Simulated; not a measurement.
# LiF (Fm-3m): V_F, q = 0

Aim: the structure, spin and electronic states of V_F in LiF (Fm-3m) with charge 0. The model is a cell of 54 host atoms with 1 F taken out.

Program: an electronic-structure code. Level of theory: plane-wave PAW DFT, PBEsol and HSE06; relaxation and single points of a defect supercell. Results are calculated unless marked as measured.

### Step 1. The starting structure

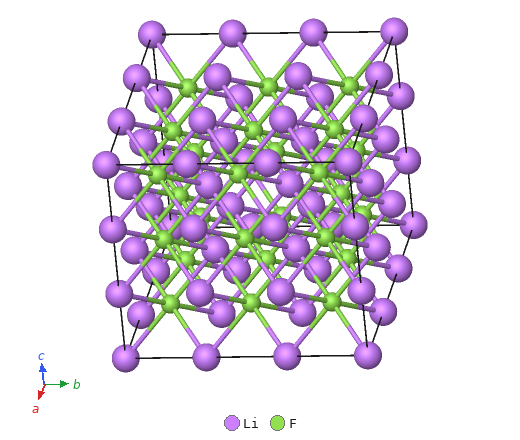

The cell as given, slightly off an axis (lithium purple, fluorine green). Bonds to atoms that aren't drawn are left out. Some periodic images of atoms are drawn too.

The cell holds 53 atoms: 27 Li and 26 F. Cell: a = 8.499 Å, b = 8.499 Å, c = 8.499 Å, α = 60.0°, β = 60.0°, γ = 60.0°. It derives from LiF (space group Fm-3m). Nearest the centre at fractional (0.500, 0.500, 0.500): Li28 at 2.00 Å, Li32 at 2.00 Å, Li44 at 2.00 Å, Li34 at 2.00 Å, Li50 at 2.00 Å, Li46 at 2.00 Å, F12 at 2.83 Å, F16 at 2.83 Å.

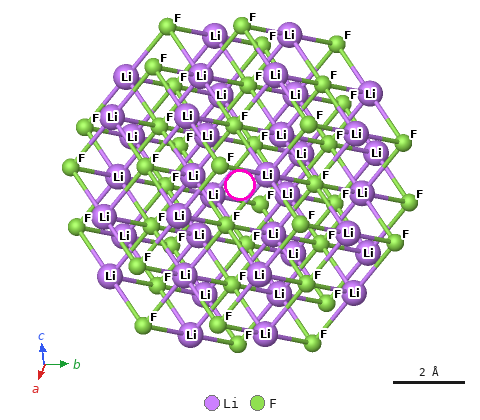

The atoms within 5 Å of the centre. A ring marks the centre wherever it is empty.

Structure file:

```xyz
53
Lattice="0.0000 6.0099 6.0099 6.0099 0.0000 6.0099 6.0099 6.0099 0.0000" Properties=species:S:1:pos:R:3 pbc="T T T"
Li    0.0000    0.0000    0.0000
F     2.0033    2.0033    2.0033
Li    2.0033    2.0033    0.0000
F     4.0066    4.0066    2.0033
Li    4.0066    4.0066    0.0000
F     6.0099    6.0099    2.0033
Li    2.0033    0.0000    2.0033
F     4.0066    2.0033    4.0066
Li    4.0066    2.0033    2.0033
F     6.0099    4.0066    4.0066
Li    6.0099    4.0066    2.0033
F     8.0132    6.0099    4.0066
Li    4.0066    0.0000    4.0066
F     6.0099    2.0033    6.0099
Li    6.0099    2.0033    4.0066
F     8.0132    4.0066    6.0099
Li    8.0132    4.0066    4.0066
F    10.0165    6.0099    6.0099
Li    0.0000    2.0033    2.0033
F     2.0033    4.0066    4.0066
Li    2.0033    4.0066    2.0033
F     4.0066    6.0099    4.0066
Li    4.0066    6.0099    2.0033
F     6.0099    8.0132    4.0066
Li    2.0033    2.0033    4.0066
F     4.0066    4.0066    6.0099
Li    4.0066    4.0066    4.0066
Li    6.0099    6.0099    4.0066
F     8.0132    8.0132    6.0099
Li    4.0066    2.0033    6.0099
F     6.0099    4.0066    8.0132
Li    6.0099    4.0066    6.0099
F     8.0132    6.0099    8.0132
Li    8.0132    6.0099    6.0099
F    10.0165    8.0132    8.0132
Li    0.0000    4.0066    4.0066
F     2.0033    6.0099    6.0099
Li    2.0033    6.0099    4.0066
F     4.0066    8.0132    6.0099
Li    4.0066    8.0132    4.0066
F     6.0099   10.0165    6.0099
Li    2.0033    4.0066    6.0099
F     4.0066    6.0099    8.0132
Li    4.0066    6.0099    6.0099
F     6.0099    8.0132    8.0132
Li    6.0099    8.0132    6.0099
F     8.0132   10.0165    8.0132
Li    4.0066    4.0066    8.0132
F     6.0099    6.0099   10.0165
Li    6.0099    6.0099    8.0132
F     8.0132    8.0132   10.0165
Li    8.0132    8.0132    8.0132
F    10.0165   10.0165   10.0165
```

Known beforehand: the electronic dielectric constant, 2.09, and the static one, 9.46, from a response run on this crystal (DFPT, PBEsol) at that run's own cell.

The cell's shortest repeat is 8.5 Å.

The run is spin-polarised, with the moment locked to 1 μB.

### Step 2. Geometry, PBEsol

Random displacements of about 0.05 Å break the site symmetry at the start, so that the relaxation can reach a distorted minimum if there is one. Forces are taken at one point at (¼, ¼, ¼). The electron count is odd, so at least one spin is unpaired; this run locks the moment at 1 μB.

File q0_M1.relax/input.yaml:

```yaml
crystal:
  lattice:
    - [0.0, 2.00329385, 2.00329385]
    - [2.00329385, 0.0, 2.00329385]
    - [2.00329385, 2.00329385, 0.0]
  atoms:
    - { symbol: Li, position: [0.0, 0.0, 0.0] }
    - { symbol: F, position: [0.5, 0.5, 0.5] }
  supercell: [3, 3, 3]
  defects: [{ vacancy: 27 }]
basis:
  ecutwfc: 420
  xc_grid: 2
hamiltonian:
  xc: pbesol
  pseudopotentials: { kind: paw, paw: { folder: soft_1 }, xc_functional: pbe }
kpoints:
  mp_grid: { grid: [1, 1, 1], shift: [0.25, 0.25, 0.25] }
magnetization:
  spin_polarized: true
  initial_magnetization: 1
  spin_locking: { lock_magnetization: hard }
scf:
  occupations: { method: fixed }
  max_iter: 60
output:
  forces: true
  charged_corrections:
    epsilon: 2.09
    static_epsilon: 9.46
    defect_position: [0.5, 0.5, 0.5]
relax:
  f_tol: 0.02
  max_steps: 60
  random_displacement: { amplitude: 0.05, seed: 1403 }
checkpoint:
  write: "../q0_M1.relax.run"
  compress: false
  write_wavefunctions: true
  write_every: 100000
```

The run is started by

```sh
> dft run input.yaml --threads 4 --pin off --max-ram 14131MiB --backend cpu --events-out ev --progress --plain --runs-dir out
```

Numbers of over 12 decimals in the logs are rounded to 6 here.

Output:

```text
[... repeated set-up lines and file paths are left out, and long positions are rounded to six places ...]
Engine: dft, aarch64-unknown-linux-gnu
Pseudopotentials: kind: paw
Pseudopotential: Li, paw, valence charge 3, recommended cutoff 420 eV (normal), soft_1/Li.paw
Pseudopotential: F, paw, valence charge 7, recommended cutoff 420 eV (normal), soft_1/F.paw
Functional definition: PBEsol
  exchange = pbesol_x
  correlation = pbesol_c
Crystal: 53 atoms, lattice volume = 434.138 Å³
Basis set: ecut = 420 eV, 8441 PW (Γ), exchange–correlation on 120×120×120 points (8 copies of the dense FFT grid, shifted against one another)
Bands: 185, of which v1, the nominal top of the filled ones, is band 132 counted from 1 (131 counted from 0)
Symmetry: 1 space group operations
k-points: 1
Non-local potential: Li, projectors of the file, l = 0: 3, l = 1: 2, l = 2: 1
Non-local potential: F, projectors of the file, l = 0: 2, l = 1: 2, l = 2: 1
PAW form: soft (Blöchl's): semilocal exchange-correlation on the pseudo side does not see the compensation charge
PAW frozen core: F, regenerated for the run's functional, and the local potential with it (the file was generated under x = pbe(κ = 0.804, μ = 0.219515), c = pbe(β = 0.066725))
PAW one-centre angular grid: Li, 110 points (default); XC on 64 Gauss nodes
PAW one-centre angular grid: F, 110 points (default); XC on 64 Gauss nodes
Initial density: superposition of atomic densities (chi_scale 0.1, normalization cell, long waves kept (reshape's long-wave potential 0.28 eV rms))
Starting moments: Σ|m| = 1 μB on 53 of 53 sites
Initial wavefunctions: pseudopotential atomic-orbital guess
Functional: x = pbesol(κ = 0.804, μ = 0.123457), c = pbesol(β = 0.046)
SCF iter   1: F=—  HF=-26370.097101 eV  |F-HF|=—  |Δ(HF+E_count)|=         —  Δρ=3.41e-2 (↑3.21e-2 ↓3.41e-2)  dr2=1.14e1  dr2_m=1.01e-1  M=1.000 μB ∫|m|=1.025 μB  β_m=0.30  ethr=3.10e-3  ⟨swp⟩=4.0  Hψ=1181  notcnv=0  defer=90
preconditioner: auto → Resta (q_TF=auto, 2.510 Å⁻¹)  ε∞=2.8  [insulator: Δε(μ)=3.832 eV  Ē_g=19.431 eV  n_scr=112 (ndim 8)  ℏωp=25.8 eV  f_vac=0.000  ε∞_Penn≈2.8]
spin=Collinear: Resta preconditioning applied to the charge; magnetization (m = ρ↑ − ρ↓) channel mixes plain (no charge-response kernel on spin).
SCF iter   2: F=—  HF=-26370.392695 eV  |F-HF|=—  |Δ(HF+E_count)|=   2.96e-1  Δρ=2.26e-2 (↑2.06e-2 ↓2.26e-2)  dr2=4.77e0  dr2_m=5.42e-2  M=1.000 μB ∫|m|=1.035 μB  β_m=0.53  ethr=3.10e-3  ⟨swp⟩=2.0  Hψ=392  notcnv=0  defer=101
SCF iter   3: F=—  HF=-26371.848519 eV  |F-HF|=—  |Δ(HF+E_count)|=    1.46e0  Δρ=7.02e-3 (↑6.67e-3 ↓7.02e-3)  dr2=5.70e-1  dr2_m=3.76e-3  M=1.000 μB ∫|m|=1.031 μB  β_m=0.61  ethr=1.81e-3  ⟨swp⟩=3.0  Hψ=420  notcnv=0  defer=100
SCF iter   4: F=—  HF=-26371.911021 eV  |F-HF|=—  |Δ(HF+E_count)|=   6.25e-2  Δρ=1.21e-3 (↑1.10e-3 ↓1.21e-3)  dr2=1.20e-2  dr2_m=2.95e-4  M=1.000 μB ∫|m|=1.017 μB  β_m=0.80  ethr=2.17e-4  ⟨swp⟩=3.0  Hψ=589  notcnv=0  defer=103
SCF iter   5: F=—  HF=-26371.941966 eV  |F-HF|=—  |Δ(HF+E_count)|=   3.09e-2  Δρ=3.69e-4 (↑3.69e-4 ↓3.64e-4)  dr2=1.30e-3  dr2_m=4.41e-6  M=1.000 μB ∫|m|=1.014 μB  β_m=0.72  ethr=4.56e-6  ⟨swp⟩=3.0  Hψ=486  notcnv=0  defer=103
SCF iter   6: F=—  HF=-26371.941989 eV  |F-HF|=—  |Δ(HF+E_count)|=   2.26e-5  Δρ=1.04e-4 (↑1.04e-4 ↓1.04e-4)  dr2=1.14e-4  dr2_m=1.08e-6  M=1.000 μB ∫|m|=1.014 μB  β_m=0.70  ethr=4.94e-7  ⟨swp⟩=2.5  Hψ=513  notcnv=0  defer=103
SCF iter   7: F=—  HF=-26371.941981 eV  |F-HF|=—  |Δ(HF+E_count)|=   8.31e-6  Δρ=2.26e-5 (↑2.26e-5 ↓2.03e-5)  dr2=7.50e-6  dr2_m=1.22e-7  M=1.000 μB ∫|m|=1.014 μB  β_m=0.84  ethr=3.80e-9  ⟨swp⟩=2.0  Hψ=1129  notcnv=0
SCF iter   8: F=-26371.941985 eV  HF=-26371.941985 eV  |F-HF|=3.58e-7  |Δ(HF+E_count)|=   4.36e-6  Δρ=7.52e-6 (↑7.52e-6 ↓7.42e-6)  dr2=7.36e-7  dr2_m=1.87e-9  M=1.000 μB ∫|m|=1.014 μB  ethr=2.85e-9  ⟨swp⟩=3.0  Hψ=679  notcnv=0
SCF 1 converged in 8 iterations: F = -26371.941985 eV  dr2 = 7.36e-7
  greatest PAW one-centre occupation: 1.000 electrons in one spin orbital (limit 2), on the Li atom at site 51 (counted from 0), in its partial waves of l = 0
relax step   1: F+E_penalty+E_count = -26371.94198461 eV  Δ(F+E_penalty+E_count) = +0.000e0 eV  max|allowed force component| = 4.225e-1 eV/Å  Δτ_max = 0.0000 Å  (8 SCF iters, dr2 threshold 1.00e-5 eV, accepted)
[... the SCF cycles and remarks between the steps are left out from here to the last step ...]
relax step   2: F+E_penalty+E_count = -26372.13555235 eV  Δ(F+E_penalty+E_count) = -1.936e-1 eV  max|allowed force component| = 2.661e-1 eV/Å  Δτ_max = 0.0383 Å  (6 SCF iters, dr2 threshold 1.12e-5 eV, accepted)
relax step   3: F+E_penalty+E_count = -26372.29924107 eV  Δ(F+E_penalty+E_count) = -1.637e-1 eV  max|allowed force component| = 1.274e-2 eV/Å  Δτ_max = 0.0632 Å  (6 SCF iters, dr2 threshold 4.43e-6 eV, accepted)
iter 1 solved again at ethr=3.37e-10 eV; its pass at ethr=3.10e-3 eV (dr2=8.86e-7 eV) is discarded
SCF iter   1: F=—  HF=-26372.299241 eV  |F-HF|=—  |Δ(HF+E_count)|=         —  Δρ=9.13e-6 (↑9.13e-6 ↓9.08e-6)  dr2=8.87e-7  dr2_m=1.52e-9  M=1.000 μB ∫|m|=1.013 μB  β_m=0.30  ethr=3.37e-10  ⟨swp⟩=1.0  Hψ=895  notcnv=0  defer=89
SCF iter   2: F=—  HF=-26372.299241 eV  |F-HF|=—  |Δ(HF+E_count)|=   8.36e-8  Δρ=4.20e-6 (↑4.20e-6 ↓4.19e-6)  dr2=2.46e-7  dr2_m=9.31e-10  M=1.000 μB ∫|m|=1.013 μB  β_m=0.42  ethr=3.37e-10  ⟨swp⟩=2.0  Hψ=405  notcnv=0  defer=89
iter 3 did not close the SCF: its close was put off for a magnetic moment that had not settled (scf_convergence_deferred on its scf_iter line)
SCF iter   3: F=-26372.299241 eV  HF=-26372.299241 eV  |F-HF|=2.62e-8  |Δ(HF+E_count)|=   6.43e-8  Δρ=1.84e-6 (↑1.81e-6 ↓1.84e-6)  dr2=6.16e-8  dr2_m=2.98e-10  M=1.000 μB ∫|m|=1.013 μB  β_m=0.71  ethr=3.80e-11  ⟨swp⟩=3.0  Hψ=798  notcnv=0
SCF iter   4: F=-26372.299241 eV  HF=-26372.299241 eV  |F-HF|=7.82e-10  |Δ(HF+E_count)|=   3.48e-8  Δρ=3.40e-7 (↑3.40e-7 ↓3.39e-7)  dr2=1.21e-9  dr2_m=3.00e-12  M=1.000 μB ∫|m|=1.013 μB  ethr=2.34e-11  ⟨swp⟩=1.0  Hψ=813  notcnv=0
SCF 4 converged in 4 iterations: F = -26372.299241 eV  dr2 = 1.21e-9
relax step   4: F+E_penalty+E_count = -26372.29924145 eV  Δ(F+E_penalty+E_count) = -3.867e-7 eV  max|allowed force component| = 1.268e-2 eV/Å  Δτ_max = 0.0000 Å  (4 SCF iters, accepted)
NSCF: frozen V_eff on 1 k-points
the band table was solved once a step of the walk had ended and its energy, with any forces and stress, was formed, with the checks that follow a solve (1800 applications of the Hamiltonian). They found nothing against the state; [...]
SCF converged after 4 iterations
Magnetization: 1.0000 μB (132.0000 up, 131.0000 down)
Absolute magnetization: 1.0131 μB (∫|ρ↑−ρ↓|, with the PAW one-centre terms)
Spin contamination: 0.0009 ħ² per cell (⟨S²⟩ above its minimum at these occupations)
Per-site moments (μB) at R_I (Å): [(3.274889215490401e-5, 0.824813), (3.176368154326194e-5, 0.825618), (0.000622478, 0.822921), [... 50 left out ...]
Free energy (F): -26372.299241 eV
Harris-Foulkes:  -26372.299241 eV  (|F-HF|=7.82e-10)
Internal energy: -26372.299241 eV  (E = F + TS)
E sigma→0 (E₀):  -26372.299241 eV
Fermi energy:    6.716992 (↑ 6.716992, ↓ 0.773529) eV
--- Per-component energies (eV) ---
  E_band       = -3145.770475
  E_kinetic    = 5625.908659
  E_local      = -17517.519563  (includes V_loc(G=0)·N_el)
  E_nonlocal   = 1752.566251
  E_hartree    = 6114.541482
  E_xc         = -2241.181851
  E_vxc        = -2895.396180  (∫ρ·V_xc dr)
  E_paw        = -5766.367910  (= ΣΔE_a)
  E_vpaw       = -2340.436721  (= ΣTr[D̂ρ^β])
  E_aug_tail   = 0.025809  (compensation charges beyond the density's cutoff)
  E_ewald      = -14341.375627
  E_core_change = 1.103509  (= ΣΔE_core)
  E_smearing   = -0.000000  (= −TS)
  E_closure    = 0.000000  (closes the sum)
  Σ components = -26372.299241   (vs F -26372.299241, Δ=0.00e0)
--- Forces (eV/Å), atoms counted from 1 ---
  atom   1  Li    -0.00369620    -0.00082614    -0.00201051
  atom   2  F     -0.00526395    -0.00346098     0.00528207
  [... 7 atoms left out ...]
  atom  10  F     -0.00354349    -0.00016443    -0.00491105
  [... 1 atom left out ...]
  atom  12  F      0.00677739    -0.00038419    -0.00442419
  [... 11 atoms left out ...]
  atom  24  F      0.00198246     0.00284331    -0.00216528
  [... 3 atoms left out ...]
  atom  28  Li     0.00064142    -0.00604891    -0.00812553
  [... 2 atoms left out ...]
  atom  31  F     -0.00060657    -0.00051716    -0.00287033
  atom  32  Li     0.00112618    -0.00344727     0.00096053
  [... 1 atom left out ...]
  atom  34  Li     0.00549502     0.00279893     0.00026094
  [... 9 atoms left out ...]
  atom  44  Li    -0.01268479    -0.00361440     0.00042354
  [... 1 atom left out ...]
  atom  46  Li     0.00632082     0.00947990     0.00320881
  [... 3 atoms left out ...]
  atom  50  Li     0.01019000    -0.00010383     0.00919933
  [... 3 atoms left out ...]
  max |Σ_I F_I| component: 7.37e-6 eV/Å
--- Band table (eV) ---
  k-point 0 ↑: bands = ["-39.3616", "-39.3319", "-39.3245", "-39.3194", [... 177 left out ...] "18.2213", "18.2222", "18.5551", "18.6902"]
  k-point 0 ↓: bands = ["-39.3591", "-39.3293", "-39.3233", "-39.3177", [... 177 left out ...] "18.3361", "18.3369", "18.6989", "18.8499"]
--- Relaxed structure (4 steps of the walk, 4 accepted, 0 SCFs on fresh bases) ---
  F+E_penalty+E_count = -26372.29924145 eV   max|allowed force component| = 1.268e-2 eV/Å
  atoms:
    - { symbol: Li, position: [0.000187, 6.510153409042919e-5, -0.000175] }
    - { symbol: F, position: [0.166760, 0.166382, 0.166420] }
    [... 7 atoms left out ...]
    - { symbol: F, position: [0.166058, 0.499937, 0.499576] }
    [... 1 atom left out ...]
    - { symbol: F, position: [0.166205, 0.499783, 0.833847] }
    [... 11 atoms left out ...]
    - { symbol: F, position: [0.500346, 0.165554, 0.833946] }
    [... 3 atoms left out ...]
    - { symbol: Li, position: [0.330109, 0.329401, 0.669966] }
    [... 2 atoms left out ...]
    - { symbol: F, position: [0.500409, 0.834340, 0.165145] }
    - { symbol: Li, position: [0.329726, 0.670229, 0.329204] }
    [... 1 atom left out ...]
    - { symbol: Li, position: [0.329924, 0.670330, 0.669935] }
    [... 9 atoms left out ...]
    - { symbol: Li, position: [0.670349, 0.329617, 0.329538] }
    [... 1 atom left out ...]
    - { symbol: Li, position: [0.670696, 0.329537, 0.669896] }
    [... 3 atoms left out ...]
    - { symbol: Li, position: [0.671075, 0.669878, 0.329077] }
    [... 3 atoms left out ...]
```

It took 32 s on 4 threads of Arm Neoverse V1, shared host; peak memory 1.2 GiB.

Relaxation path:

```csv
step,energy less that of the first step (eV),largest force component (eV/Å)
1,0.0000,0.4225
2,-0.1936,0.2661
3,-0.3573,0.0127
4,-0.3573,0.0127
```

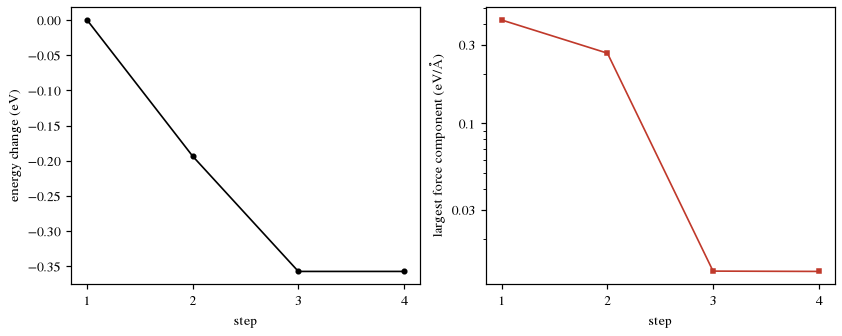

Energy and largest force along the relaxation.

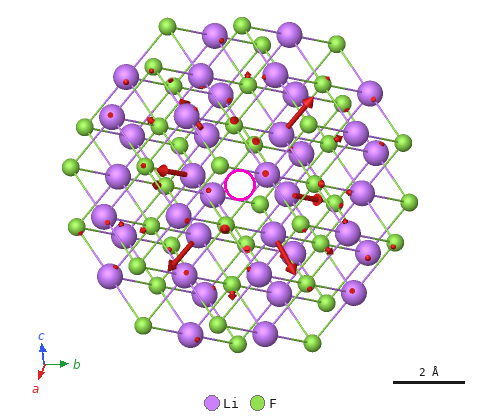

Displacements in the relaxation from the typed sites near the centre, exaggerated, the mean shift taken out; the longest in the cell stands for 0.05 Å. A ring marks the centre wherever it is empty.

The atoms that moved most (Å, from the sites as typed, ahead of the random displacement, the mean shift of all atoms taken out):

```csv
atom,dx,dy,dz,length
Li32,-0.001,-0.046,-0.001,0.046
Li50,-0.004,0.001,0.045,0.045
Li34,0.044,-0.001,0.000,0.044
Li28,-0.001,0.001,-0.044,0.044
Li46,-0.001,0.044,0.000,0.044
Li44,-0.042,0.000,-0.001,0.042
F45,0.001,0.008,0.008,0.011
F22,-0.007,0.001,-0.008,0.010
```

The largest force component ends at 0.0127 eV/Å, within the tolerance of 0.02 eV/Å. The energy fell by 0.36 eV, counted from the randomly displaced start.

Neighbours of the ideal centre at the end:

```csv
atom,distance (Å)
Li34,2.045
Li28,2.046
Li46,2.047
Li44,2.048
Li50,2.049
Li32,2.050
F12,2.837
F33,2.839
F29,2.840
F10,2.840
F24,2.840
F16,2.841
F39,2.842
F26,2.843
F31,2.844
F22,2.845
```

(Continued in part 2 of 2.)

[Logs are printed without paths, hosts, clocks, repeated set-up lines and the standing remarks that a program may print on its own settings, such as how far it seeks lower states.]

[Hosts, paths, dates, database ids (printed as entryN), source tags and the programs' standing remarks are cut or masked in the printed files.]

[A defect's name tells the site on which it was built; relaxed atoms can leave that site.]

[For some hosts the program warned that the k-mesh of the response run may be too coarse for force constants and the static dielectric constant; such warnings are not shown here.]
